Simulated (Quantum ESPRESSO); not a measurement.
# The B K absorption edge of Be₂B with and without a core hole

Be₂B, cubic, space group Fm3̄m (No. 225), a = 4.670 Å. The absorbing B atom has eight Be at 2.02 Å as nearest neighbours. Quantum ESPRESSO's XSpectra gave the spectrum, with LDA and dipole transitions into the empty bands. Each line is drawn as a Lorentzian of 0.4 eV half width that widens to 1.75 eV at 25 eV.

Both curves are for the same site and scaled to the same mean over the first 15 eV, so a change of the whole doesn't show. Each counts energy from its own Fermi level.

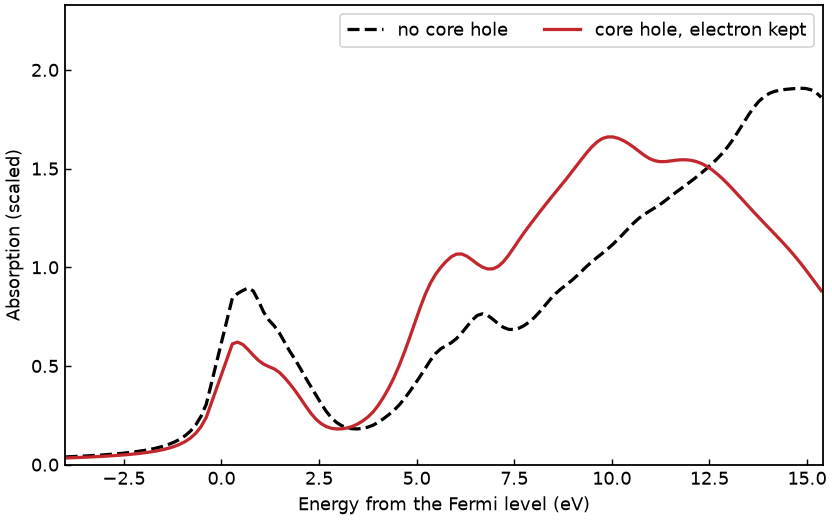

Point by point the curves differ by up to 51 % of the greatest height. The holes repeat every 5.7 Å, close enough that they may still act on each other.

Unless a measurement is named, the values are calculated.

Measured cost of the runs behind these results (LDA, Be2B, cutoff 57 Ry), all on 4 MPI ranks of Arm Neoverse V2, shared host:

| program | run | atoms | k-mesh | core hole | wall time |
| --- | --- | --- | --- | --- | --- |
| Quantum ESPRESSO's pw.x | SCF | 3 | 10×10×10 | – | 2.8 s |
| Quantum ESPRESSO's xspectra.x | absorption spectrum | 3 | 11×11×11 | – | 33 s |
| Quantum ESPRESSO's pw.x | SCF | 18 | 5×5×5 | XCH | 92 s |
| Quantum ESPRESSO's xspectra.x | absorption spectrum | 18 | 6×6×6 | XCH | 6.2 min |

Each time is that of one step. Some steps read the files of earlier runs, which need not all be listed here.

[This study's Quantum ESPRESSO runs used version 7.5.]
